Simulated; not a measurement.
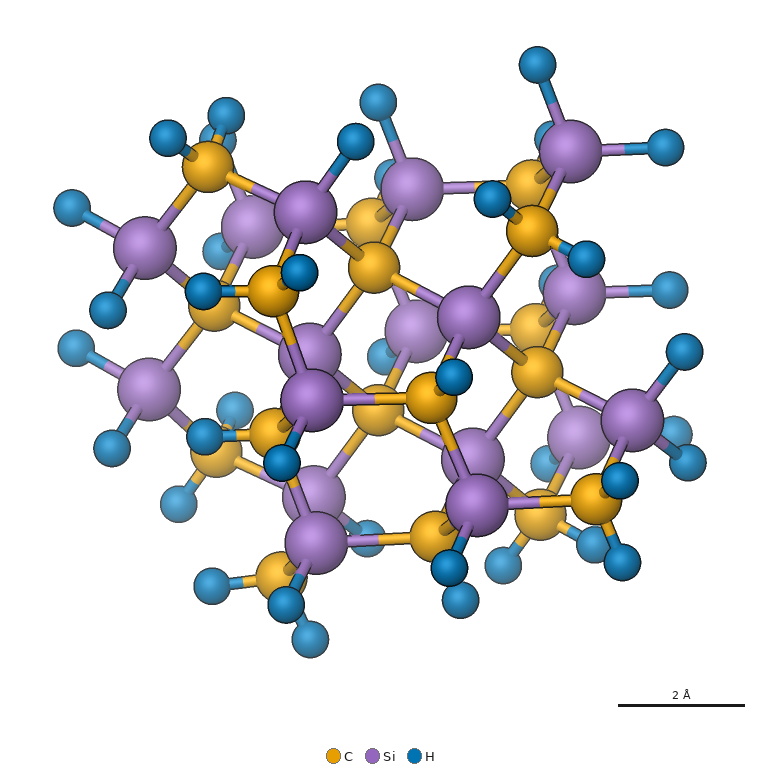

The structure as given in the input (ball-and-stick view, seen at a tilt). Bond lengths as drawn: C–H 1.11 Å, C–Si 1.89 to 1.91 Å and H–Si 1.51 Å.

## Single-point calculation, with input and output: C17H40Si17

System: C17H40Si17 (Si17C17 wurtzite off sphere).
Method: RKS r2SCAN-D4/def2-mTZVP.

The geometry comes from this level: PBE-D4/def2-SVP.

**Input**
```yaml
crystal:
  periodic: [false, false, false]
  atoms:
    - {symbol: C, position_ang: [-1.132736, -4.243749, -0.238811]}
    - {symbol: Si, position_ang: [-2.717741, -3.350062, 0.266212]}
    - {symbol: Si, position_ang: [-2.659870, -1.534595, -2.241178]}
    - {symbol: C, position_ang: [-2.682003, -1.547252, -0.330570]}
    - {symbol: Si, position_ang: [-4.260575, -0.675685, 0.266100]}
    - {symbol: C, position_ang: [-4.240767, 1.143710, -0.239228]}
    - {symbol: Si, position_ang: [0.434119, -3.339625, 0.318270]}
    - {symbol: C, position_ang: [0.506056, -3.316400, 2.220559]}
    - {symbol: Si, position_ang: [0.453829, -1.529692, -2.239266]}
    - {symbol: C, position_ang: [-1.109227, -0.640056, -2.852402]}
    - {symbol: C, position_ang: [0.437915, -1.544517, -0.333018]}
    - {symbol: Si, position_ang: [-1.120148, -0.646107, 0.312365]}
    - {symbol: Si, position_ang: [0.441122, -1.543340, 2.878589]}
    - {symbol: C, position_ang: [-1.089011, -0.627872, 2.223553]}
    - {symbol: Si, position_ang: [-1.096759, 1.158499, -2.239585]}
    - {symbol: C, position_ang: [-1.117819, 1.152307, -0.333340]}
    - {symbol: Si, position_ang: [-2.673779, 2.047755, 0.317627]}
    - {symbol: Si, position_ang: [-1.115455, 1.155145, 2.878266]}
    - {symbol: C, position_ang: [-2.617724, 2.098929, 2.219907]}
    - {symbol: Si, position_ang: [3.569412, -1.547085, -2.214314]}
    - {symbol: C, position_ang: [2.018925, -0.646980, -2.847742]}
    - {symbol: C, position_ang: [3.531893, -1.539222, -0.311846]}
    - {symbol: Si, position_ang: [1.990150, -0.642770, 0.328202]}
    - {symbol: C, position_ang: [1.967314, -0.616766, 2.239855]}
    - {symbol: Si, position_ang: [1.997342, 1.151871, -2.239883]}
    - {symbol: C, position_ang: [0.451085, 2.071173, -2.848031]}
    - {symbol: C, position_ang: [1.992865, 1.149608, -0.332698]}
    - {symbol: Si, position_ang: [0.439817, 2.044670, 0.327890]}
    - {symbol: Si, position_ang: [2.019435, 1.165264, 2.879381]}
    - {symbol: C, position_ang: [0.450798, 2.012227, 2.239538]}
    - {symbol: Si, position_ang: [0.448795, 3.864100, -2.214890]}
    - {symbol: C, position_ang: [0.435456, 3.827990, -0.312418]}
    - {symbol: Si, position_ang: [3.545494, 2.045446, 0.299894]}
    - {symbol: C, position_ang: [3.554356, 2.050653, 2.202905]}
    - {symbol: H, position_ang: [-1.128347, -5.265364, 0.199296]}
    - {symbol: H, position_ang: [-1.120317, -4.362361, -1.343436]}
    - {symbol: H, position_ang: [-3.935198, -4.039203, -0.298890]}
    - {symbol: H, position_ang: [-2.848710, -3.384094, 1.770623]}
    - {symbol: H, position_ang: [-2.685190, -2.947596, -2.773910]}
    - {symbol: H, position_ang: [-3.895780, -0.849358, -2.774074]}
    - {symbol: H, position_ang: [-5.466559, -1.384743, -0.298975]}
    - {symbol: H, position_ang: [-4.355644, -0.771869, 1.770523]}
    - {symbol: H, position_ang: [-4.337246, 1.213562, -1.343869]}
    - {symbol: H, position_ang: [-5.123005, 1.658993, 0.198718]}
    - {symbol: H, position_ang: [1.640706, -4.058187, -0.237949]}
    - {symbol: H, position_ang: [-0.335236, -3.910003, 2.637925]}
    - {symbol: H, position_ang: [1.445869, -3.790123, 2.576850]}
    - {symbol: H, position_ang: [0.450801, -2.946627, -2.768922]}
    - {symbol: H, position_ang: [-1.113145, -0.642519, -3.965544]}
    - {symbol: H, position_ang: [0.423367, -1.543440, 4.389062]}
    - {symbol: H, position_ang: [-1.995076, -1.150465, 2.604155]}
    - {symbol: H, position_ang: [-2.324741, 1.865303, -2.769438]}
    - {symbol: H, position_ang: [-2.691934, 3.451823, -0.239023]}
    - {symbol: H, position_ang: [-1.124644, 1.140089, 4.388739]}
    - {symbol: H, position_ang: [-3.552799, 1.667986, 2.637363]}
    - {symbol: H, position_ang: [-2.557227, 3.149710, 2.575980]}
    - {symbol: H, position_ang: [3.581227, -2.961558, -2.737606]}
    - {symbol: H, position_ang: [4.804874, -0.848174, -2.723270]}
    - {symbol: H, position_ang: [2.022024, -0.652354, -3.960804]}
    - {symbol: H, position_ang: [3.535151, -2.580717, 0.071962]}
    - {symbol: H, position_ang: [4.439877, -1.038818, 0.084447]}
    - {symbol: H, position_ang: [2.873108, -1.153415, 2.601417]}
    - {symbol: H, position_ang: [3.232555, 1.864340, -2.744353]}
    - {symbol: H, position_ang: [0.448082, 2.076390, -3.961094]}
    - {symbol: H, position_ang: [2.042489, 1.178745, 4.389613]}
    - {symbol: H, position_ang: [0.439740, 3.065070, 2.600882]}
    - {symbol: H, position_ang: [-0.768784, 4.583256, -2.739303]}
    - {symbol: H, position_ang: [1.673282, 4.582740, -2.722906]}
    - {symbol: H, position_ang: [-0.465030, 4.351815, 0.070689]}
    - {symbol: H, position_ang: [1.322639, 4.363978, 0.084440]}
    - {symbol: H, position_ang: [4.779541, 1.361110, -0.233792]}
    - {symbol: H, position_ang: [3.570579, 3.456281, -0.233875]}
    - {symbol: H, position_ang: [4.468864, 1.548355, 2.584271]}
    - {symbol: H, position_ang: [3.577286, 3.093821, 2.584173]}
basis:
  gaussian: {orbitals: def2-mTZVP, fitting: {mean_field: def2-universal-jkfit}, initial_orbitals: start.molden}
hamiltonian: {xc: r2scan, dispersion: d4}
scf: {omitted_lower_state_checks: [starts]}
output: {orbitals: {seedname: orbitals}}
```

Command:
```bash
dft run in.yaml --threads 4 --pin off --events-out ev --progress --plain --max-ram 46080MiB --backend cuda --devices 0, --max-vram 37GiB
```

**The program's output**
```
Functional definition: r2SCAN
  name "r2SCAN"
  cite "Furness, Kaplan, Ning, Perdew & Sun, J. Phys. Chem. Lett. 11, 8208 (2020) doi:10.1021/acs.jpclett.0c02405"
  cite "Furness, Kaplan, Ning, Perdew & Sun, J. Phys. Chem. Lett. 11, 9248 (2020) doi:10.1021/acs.jpclett.0c03077"
  parent r2scan
  parameter k0 = 0.174
  parameter k1 = 0.065
  parameter a1 = 4.9479
  exchange = r2scan_x(k0 = k0, k1 = k1, a1 = a1)
  correlation = r2scan_c
these checks for a lower state are left out or cut short: starts
4171 factors; integrals over basis functions are off by at most 5.2e-1 eV
mean field evaluation 1: about -152186.4198 eV, gradient 3.1e2 eV
mean field evaluation 2: about -152199.3446 eV, gradient 1.2e1 eV
mean field evaluation 4: about -152199.5979 eV, gradient 4.9e-1 eV
mean field evaluation 8: about -152199.5987 eV, gradient 1.6e-5 eV
mean field -152199.59867128 eV, -5593.2320865763 hartree, gradient 1.6e-5 eV, S^2 0.000000; 0 other end points of the search recorded, 0 dependent functions left out
reference -152199.59870404 eV, -5593.2320877803 hartree; 190, 190 occupied and 627, 627 virtual orbitals, 4171 factors
Total energy: -152201.40636886 eV, -5593.2985182371 hartree
Checks for a lower state left out: starts
```

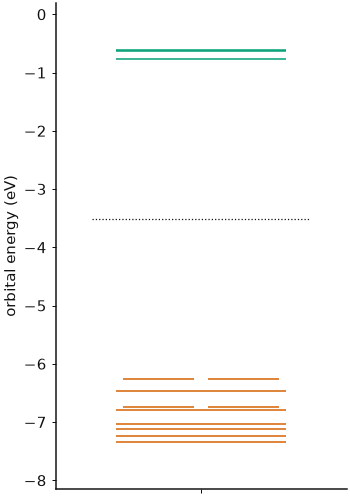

Orbital energies near the frontier; the dotted line parts filled from empty levels, and levels within 0.02 eV of each other stand side by side. Highest filled −6.26 eV, lowest empty −0.76 eV, 5.50 eV apart.

**Key numbers**

```tsv
quantity	value
outcome	converged
total energy	−152201.4064 eV
mean-field energy	−152199.5987 eV
dispersion energy	−1.8077 eV
SCF solution under orbital rotations	stable
HOMO	−6.26 eV
LUMO	−0.76 eV
hardware	4 CPU threads and a GPU, shared host
wall time	10 s (CPU time 17 s)
peak memory	1.3 GiB
```

Hardware used: one NVIDIA H100 GPU, with 4 threads of AMD EPYC 7R13. The machine and GPU were shared with other jobs. The program was a development build.
